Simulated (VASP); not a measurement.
# Gap, carriers and strain in GaP

Aim: the gap of GaP, the masses at its band edges and their response to strain. The start is a cell from a database of measured crystal structures.

Program: VASP 6.6.1. Level of theory: LDA; plane waves and PAW (Ga_d, P), in the first sound run; inputs show where later runs differ. Results are calculated unless marked as measured.

**1. Set-up**

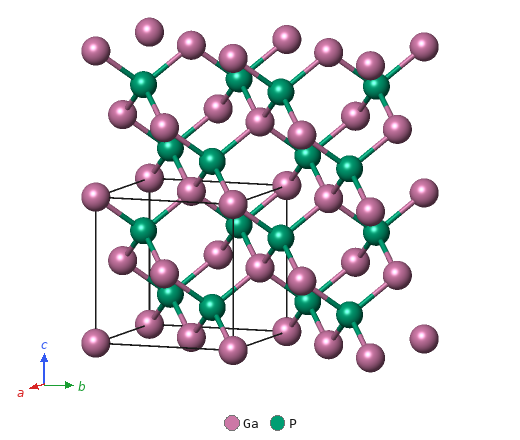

The starting structure, seen slightly off an axis (gallium pink, phosphorus teal). 1×2×2 cells are drawn. This picture shows the conventional cell, with its axes. Bonds to atoms that aren't drawn are left out. Some periodic images of atoms are drawn too.

**2. Relaxation of the atoms**

The cell is kept as given; the atoms are relaxed first, so that no residual force shifts the band edges.

Input file INCAR:

```
SYSTEM = GaP
PREC = Accurate
ENCUT = 400
EDIFF = 1E-06
NELM = 100
ISMEAR = 0
SIGMA = 0.02
LREAL = .FALSE.
ALGO = Normal
GGA = CA
NBANDS = 15
LORBIT = 11
LWAVE = .FALSE.
LCHARG = .FALSE.
KPAR = 4
IBRION = 2
NSW = 40
ISIF = 2
EDIFFG = -0.005
```

Input file POSCAR:

```
GaP
1.0
    0.0000000000      2.7252500000      2.7252500000
    2.7252500000      0.0000000000      2.7252500000
    2.7252500000      2.7252500000      0.0000000000
Ga P
1 1
Direct
    0.0000000000      0.0000000000      0.0000000000
    0.7500000000      0.7500000000      0.7500000000
```

Input file KPOINTS:

```
Automatic mesh
0
Gamma
8 8 8
0 0 0
```

PAW data sets: Ga_d and P (LDA family, release 64).

Command:

```bash
$ mpirun -np 4 vasp_std
```

Log:

```text
[banner, memory and clock lines left out]
running    4 mpi-ranks, on    1 nodes
 distrk:  each k-point on    1 cores,    4 groups
 distr:  one band on    1 cores,    1 groups

 POSCAR found type information on POSCAR GaP
 POSCAR found :  2 types and       2 ions
 LDA part: xc-table for (Slater(with rela. corr.)+CA(PZ))
 , standard interpolation
 POSCAR, INCAR and KPOINTS ok, starting setup
 FFT: planning ... GRIDC
 FFT: planning ... GRID_SOFT
 FFT: planning ... GRID
 WAVECAR not read
 entering main loop
       N       E                     dE             d eps       ncg     rms          rms(c)
DAV:   1     0.725199729323E+02    0.72520E+02   -0.79879E+03   894   0.146E+03
DAV:   2    -0.498621890444E+01   -0.77506E+02   -0.74553E+02   996   0.290E+02
DAV:   3    -0.106635493436E+02   -0.56773E+01   -0.56534E+01  1045   0.656E+01
DAV:   4    -0.107566687630E+02   -0.93119E-01   -0.93093E-01  1084   0.907E+00
DAV:   5    -0.107586496977E+02   -0.19809E-02   -0.19806E-02  1088   0.114E+00    0.431E+00
DAV:   6    -0.104910508137E+02    0.26760E+00   -0.38231E-01  1375   0.108E+01    0.277E+00
DAV:   7    -0.104441975253E+02    0.46853E-01   -0.86178E-02  1119   0.209E+00    0.104E+00
DAV:   8    -0.104394565006E+02    0.47410E-02   -0.11721E-02  1101   0.124E+00    0.183E-01
DAV:   9    -0.104394287825E+02    0.27718E-04   -0.10179E-03  1294   0.427E-01    0.649E-02
DAV:  10    -0.104394297230E+02   -0.94047E-06   -0.48701E-05  1304   0.782E-02    0.269E-02
DAV:  11    -0.104394360078E+02   -0.62848E-05   -0.82207E-06  1093   0.439E-02    0.661E-03
DAV:  12    -0.104394358187E+02    0.18905E-06   -0.44777E-07   715   0.747E-03
   1 F= -.10439436E+02 E0= -.10439436E+02  d E =-.104394E+02
 curvature:   0.00 expect dE= 0.000E+00 dE for cont linesearch  0.000E+00
 trial: gam= 0.00000 g(F)=  0.585E-46 g(S)=  0.000E+00 ort = 0.000E+00 (trialstep = 0.100E+01)
 search vector abs. value=  0.100E-09
 reached required accuracy - stopping structural energy minimisation
```

It took 3.8 s on 4 MPI ranks of Intel Xeon Platinum 8488C (Sapphire Rapids), shared host; peak memory 0.52 GiB.

The logs omit lines about the potential files and the build; timing stands in the text.

From OUTCAR (step 2):

```text
ion  position               nearest neighbor table
   1  0.000  0.000  0.000-   2 2.36   2 2.36   2 2.36   2 2.36
   2  0.750  0.750  0.750-   1 2.36   1 2.36   1 2.36   1 2.36

  LATTYP: Found a face centered cubic cell.
 ALAT       =     5.4505000000

 Subroutine GETGRP returns: Found 24 space group operations
 (whereof 24 operations were pure point group operations)

The static configuration has the point symmetry T_d .

 Found     29 irreducible k-points:

   k-points           NKPTS =     29   k-points in BZ     NKDIM =     29   number of bands    NBANDS=     15

   dimension x,y,z NGX =    28 NGY =   28 NGZ =   28
   dimension x,y,z NGXF=    56 NGYF=   56 NGZF=   56

   ENCUT  =  400.0 eV  29.40 Ry    5.42 a.u.   6.29  6.29  6.29*2*pi/ulx,y,z

   NELECT =      18.0000    total number of electrons

 k-points in reciprocal lattice and weights: Automatic mesh
   0.00000000  0.00000000  0.00000000       0.002
   0.12500000  0.00000000  0.00000000       0.016
   0.25000000  0.00000000  0.00000000       0.016
   0.37500000  0.00000000  0.00000000       0.016
   0.50000000  0.00000000  0.00000000       0.008
   0.12500000  0.12500000  0.00000000       0.012
   0.25000000  0.12500000  0.00000000       0.047
   0.37500000  0.12500000  0.00000000       0.047
   0.50000000  0.12500000  0.00000000       0.047
[...]
-0.37500000  0.50000000  0.12500000       0.023
  -0.25000000  0.50000000  0.25000000       0.012

 average (electrostatic) potential at core
       1 -66.5594       2 -84.6279

 E-fermi :   4.6271

 k-point     1 :       0.0000    0.0000    0.0000
  band No.  band energies     occupation
    ...
      5     -10.1004      2.00000
      6      -8.0047      2.00000
      7       4.5049      2.00000
      8       4.5049      2.00000
      9       4.5049      2.00000
     10       6.1415      0.00000
     11       8.2971      0.00000
     12       8.2971      0.00000
     13       8.2971      0.00000
     14      12.9975      0.00000
    ...

 k-point     2 :       0.1250    0.0000    0.0000
  band No.  band energies     occupation
    ...
      5     -10.1005      2.00000
      6      -7.8025      2.00000
      7       2.8334      2.00000
      8       4.2710      2.00000
      9       4.2710      2.00000
     10       6.8032      0.00000
     11       8.6502      0.00000
     12       8.6502      0.00000
     13       8.8515      0.00000
     14      13.6386      0.00000
    ...

 k-point     3 :       0.2500    0.0000    0.0000
  band No.  band energies     occupation
    ...
      5     -10.0994      2.00000
      6      -7.2274      2.00000
      7       0.5747      2.00000
      8       3.8335      2.00000
      9       3.8335      2.00000
     10       6.5079      0.00000
     11       9.1599      0.00000
     12       9.1599      0.00000
     13      10.6944      0.00000
     14      13.4372      0.00000
    ...

  Total       -0.7251715     -0.7251715     -0.7251715      0.0000000      0.0000000     -0.0000000
  in kB      -28.7013476    -28.7013476    -28.7013476      0.0000000      0.0000000     -0.0000000
  external PRESSURE =     -28.7013476 kB  Pullay stress =       0.0000000 kB

  energy-cutoff  :      400.00
  volume of cell :       40.48
      direct lattice vectors                 reciprocal lattice vectors
     0.000000000  2.725250000  2.725250000    -0.183469406  0.183469406  0.183469406
     2.725250000  0.000000000  2.725250000     0.183469406 -0.183469406  0.183469406
     2.725250000  2.725250000  0.000000000     0.183469406  0.183469406 -0.183469406

 POSITION                                       TOTAL-FORCE (eV/Angst)
 -----------------------------------------------------------------------------------
      0.00000      0.00000      0.00000        -0.000000     -0.000000      0.000000
      4.08788      4.08788      4.08788         0.000000      0.000000     -0.000000
 -----------------------------------------------------------------------------------
    total drift:                               -0.000001     -0.000001     -0.000001

  FREE ENERGIE OF THE ION-ELECTRON SYSTEM (eV)
  ---------------------------------------------------
  free  energy   TOTEN  =       -10.4394358187 eV

  energy  without entropy=      -10.4394358187  energy(sigma->0) =      -10.43943582

 reached required accuracy - stopping structural energy minimisation

 total charge
# of ion       s       p       d       tot
------------------------------------------
    1        0.875   0.859  10.010  11.745
    2        1.025   1.513   0.000   2.538
--------------------------------------------------
tot          1.900   2.372  10.010  14.282

[... 3 further parts left out ...]
```

CONTCAR:

```
GaP
   1.00000000000000
     0.0000000000000000    2.7252500000000000    2.7252500000000000
     2.7252500000000000    0.0000000000000000    2.7252500000000000
     2.7252500000000000    2.7252500000000000    0.0000000000000000
  Ga              P
     1     1
Direct
     0.0000000000000000    0.0000000000000000    0.0000000000000000
     0.7500000000000000    0.7500000000000000    0.7500000000000000
```

The gap is read on the k-mesh alone, so it is an upper bound where the band edges lie off the mesh. The run keeps the 24 symmetry operations of its start, so it cannot find a distortion of lower symmetry.

The forces vanish from the start, and no atom moves.

This step gave:

- SCF cycles: 12
- electrons: 18
- bands: 15
- irreducible k-points: 29
- symmetry operations: 24
- free energy (TOTEN): -10.44 eV
- Fermi energy: 4.627 eV
- pressure: -2.870 GPa
- metallic: no
- valence top at k: 0, 0, 0
- conduction bottom at k: 0.375, 0.375, 0
- least direct gap at k: 0, 0, 0
- gap on the k-mesh: 1.493 eV
- least direct gap on the k-mesh: 1.637 eV

**3. Bands on a dense mesh**

A dense even mesh and a path are solved together, since either alone can miss a band edge.

INCAR: that of step 2 with these lines changed.

```diff
@@ -10,3 +10,3 @@
 GGA = CA
-NBANDS = 15
+NBANDS = 21
 LORBIT = 11
@@ -15,5 +15,2 @@
 KPAR = 4
-IBRION = 2
-NSW = 40
 ISIF = 2
-EDIFFG = -0.005
```

POSCAR is that of step 2.

Input file KPOINTS:

```
Automatic mesh
0
Gamma
12 12 12
0 0 0
```

Input file KPOINTS_OPT:

```
Line mode
24
Line-mode
Reciprocal
  0.00000000   0.00000000   0.00000000 GAMMA
  0.50000000   0.00000000   0.50000000 X

  0.50000000   0.00000000   0.50000000 X
  0.50000000   0.25000000   0.75000000 W

  0.50000000   0.25000000   0.75000000 W
  0.37500000   0.37500000   0.75000000 K

  0.37500000   0.37500000   0.75000000 K
  0.00000000   0.00000000   0.00000000 GAMMA

  0.00000000   0.00000000   0.00000000 GAMMA
  0.50000000   0.50000000   0.50000000 L

  0.50000000   0.50000000   0.50000000 L
  0.62500000   0.25000000   0.62500000 U

  0.62500000   0.25000000   0.62500000 U
  0.50000000   0.25000000   0.75000000 W

  0.50000000   0.25000000   0.75000000 W
  0.50000000   0.50000000   0.50000000 L

  0.50000000   0.50000000   0.50000000 L
  0.37500000   0.37500000   0.75000000 K

  0.62500000   0.25000000   0.62500000 U
  0.50000000   0.00000000   0.50000000 X
```

Command:

```bash
$ mpirun -np 4 vasp_std
```

Log:

```text
[... set-up lines as in an earlier step ...]
 entering main loop
       N       E                     dE             d eps       ncg     rms          rms(c)
DAV:   1     0.899258094073E+02    0.89926E+02   -0.72623E+03  3458   0.107E+03
DAV:   2    -0.166258593044E+01   -0.91588E+02   -0.84869E+02  3219   0.277E+02
DAV:   3    -0.105942872629E+02   -0.89317E+01   -0.88593E+01  3690   0.600E+01
DAV:   4    -0.107583012305E+02   -0.16401E+00   -0.16393E+00  3560   0.859E+00
DAV:   5    -0.107603798789E+02   -0.20786E-02   -0.20786E-02  3690   0.960E-01    0.431E+00
DAV:   6    -0.104936954873E+02    0.26668E+00   -0.23829E-01  4510   0.772E+00    0.278E+00
DAV:   7    -0.104470485707E+02    0.46647E-01   -0.62930E-02  3638   0.146E+00    0.102E+00
DAV:   8    -0.104423036197E+02    0.47450E-02   -0.95266E-03  3515   0.839E-01    0.218E-01
DAV:   9    -0.104422527686E+02    0.50851E-04   -0.90160E-04  4327   0.295E-01    0.638E-02
DAV:  10    -0.104422512875E+02    0.14812E-05   -0.44131E-05  4496   0.666E-02    0.295E-02
DAV:  11    -0.104422572591E+02   -0.59716E-05   -0.92499E-06  3468   0.329E-02    0.959E-03
DAV:  12    -0.104422570560E+02    0.20309E-06   -0.33051E-07  2432   0.434E-03
   1 F= -.10442257E+02 E0= -.10442257E+02  d E =-.452662E-22
 Start KPOINTS_OPT (optional k-point list driver)
k-point batch [1-72\240]
       N       E                     dE             ncg
DAV:   1    -0.435365771934E+03   -0.36951E+05     3366
DAV:   2    -0.710345732136E+04   -0.66681E+04     3266
DAV:   3    -0.774406308079E+04   -0.64061E+03     3700
DAV:   4    -0.775555548479E+04   -0.11492E+02     3679
DAV:   5    -0.775569282391E+04   -0.13734E+00     3641
DAV:   6    -0.775569757768E+04   -0.47538E-02     4261
DAV:   7    -0.775569763866E+04   -0.60981E-04     3807
DAV:   8    -0.775569763958E+04   -0.92664E-06     2954
[...]
k-point batch [217-240\240]
       N       E                     dE             ncg
DAV:   1     0.273413904260E+05   -0.14882E+05     1124
DAV:   2     0.250458082396E+05   -0.22956E+04     1115
DAV:   3     0.248290975414E+05   -0.21671E+03     1278
DAV:   4     0.248253798577E+05   -0.37177E+01     1176
DAV:   5     0.248253342485E+05   -0.45609E-01     1210
DAV:   6     0.248253324465E+05   -0.18020E-02     1453
DAV:   7     0.248253324279E+05   -0.18627E-04     1230
DAV:   8     0.248253324273E+05   -0.53536E-06     1003
```

It took 21 s on 4 MPI ranks; peak memory 0.72 GiB.

From OUTCAR (step 3):

```text
The static configuration has the point symmetry T_d .

 Found     72 irreducible k-points:

   k-points           NKPTS =     72   k-points in BZ     NKDIM =     72   number of bands    NBANDS=     21

   NELECT =      18.0000    total number of electrons

 E-fermi :   4.6306

 k-point     1 :       0.0000    0.0000    0.0000
  band No.  band energies     occupation
    ...
      5     -10.1000      2.00000
      6      -8.0060      2.00000
      7       4.5031      2.00000
      8       4.5031      2.00000
      9       4.5031      2.00000
     10       6.1403      0.00000
     11       8.2966      0.00000
     12       8.2966      0.00000
     13       8.2966      0.00000
     14      12.9973      0.00000
    ...

 k-point     2 :       0.0833    0.0000    0.0000
  band No.  band energies     occupation
    ...
      5     -10.1001      2.00000
      6      -7.9156      2.00000
      7       3.5685      2.00000
      8       4.3907      2.00000
      9       4.3907      2.00000
     10       6.6623      0.00000
     11       8.4682      0.00000
     12       8.4682      0.00000
     13       8.4838      0.00000
     14      13.4583      0.00000
    ...

  Total       -0.7221328     -0.7221328     -0.7221328      0.0000000      0.0000000     -0.0000000
  in kB      -28.5810771    -28.5810771    -28.5810771      0.0000000      0.0000000     -0.0000000
  external PRESSURE =     -28.5810771 kB  Pullay stress =       0.0000000 kB

 POSITION                                       TOTAL-FORCE (eV/Angst)
 -----------------------------------------------------------------------------------
      0.00000      0.00000      0.00000         0.000000      0.000000      0.000000
      4.08788      4.08788      4.08788        -0.000000     -0.000000     -0.000000
 -----------------------------------------------------------------------------------
    total drift:                               -0.000001     -0.000001     -0.000001

  FREE ENERGIE OF THE ION-ELECTRON SYSTEM (eV)
  ---------------------------------------------------
  free  energy   TOTEN  =       -10.4422570560 eV

  energy  without entropy=      -10.4422570560  energy(sigma->0) =      -10.44225706

 total charge
# of ion       s       p       d       tot
------------------------------------------
    1        0.876   0.859  10.010  11.745
    2        1.025   1.512   0.000   2.537
--------------------------------------------------
tot          1.901   2.371  10.010  14.282

[... 6 parts as in an earlier step ...]

[... 6 further parts left out ...]
```

Numbers from this step:

| Property | Result |
| --- | --- |
| bands | 21 |
| irreducible k-points | 72 |
| Fermi energy | 4.631 eV |
| pressure | -2.858 GPa |
| least gap on mesh and path | 1.442 eV |
| least direct gap on mesh and path | 1.637 eV |
| conduction bottom at k | 0.4348, 0, 0.4348 |

The electronic bands at the labelled points (eV, zero at the valence-band top; v1 is the highest filled band, c1 the lowest empty one):

```tsv
point	v3	v2	v1	c1	c2	c3	c4
Γ	0.00	0.00	0.00	1.64	3.79	3.79	3.79
X	-6.84	-2.71	-2.71	1.50	1.68	10.45	10.45
W	-6.63	-3.62	-3.47	4.59	4.78	5.97	6.02
K	-6.63	-3.99	-2.28	2.04	4.69	8.13	8.16
Γ	0.00	0.00	0.00	1.64	3.79	3.79	3.79
L	-6.71	-1.13	-1.13	1.52	4.63	4.63	8.05
U	-6.63	-3.99	-2.28	2.04	4.69	8.13	8.16
W	-6.63	-3.62	-3.47	4.59	4.78	5.97	6.02
L	-6.71	-1.13	-1.13	1.52	4.63	4.63	8.05
K	-6.63	-3.99	-2.28	2.04	4.69	8.13	8.16
jump to U	-6.63	-3.99	-2.28	2.04	4.69	8.13	8.16
X	-6.84	-2.71	-2.71	1.50	1.68	10.45	10.45
```

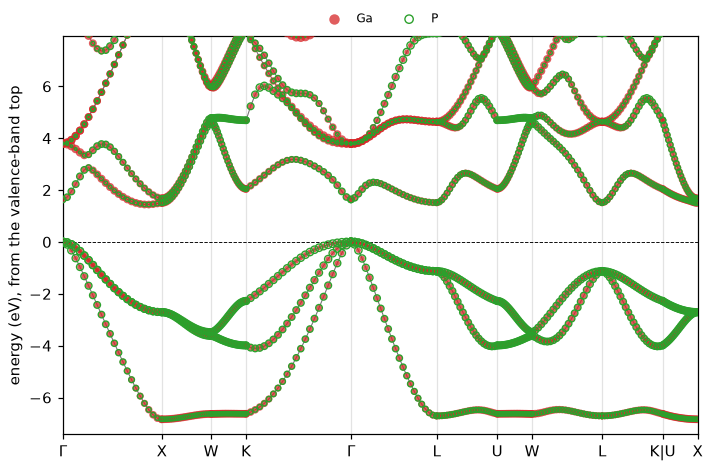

Electronic bands along the path; dots are coloured as in the legend, and their area grows with the weight.

On this path the gap is indirect, 1.44 eV, with the valence top at Γ and the conduction bottom between Γ and X. The least direct gap is 1.64 eV.

(Continued in part 2 of 7.)

[Lines on the potential files, build, host, timing and source positions are cut from VASP's logs without a mark.]

[Logs are printed without paths, hosts, clocks, repeated set-up lines and the standing remarks that a program may print on its own settings, such as how far it seeks lower states.]

[Hosts, paths, dates, database ids (printed as entryN), source tags and the programs' standing remarks are cut or masked in the printed files.]

[In band tables of VASP the shares of atoms and orbitals are scaled to a sum of 1 inside the atoms' spheres.]
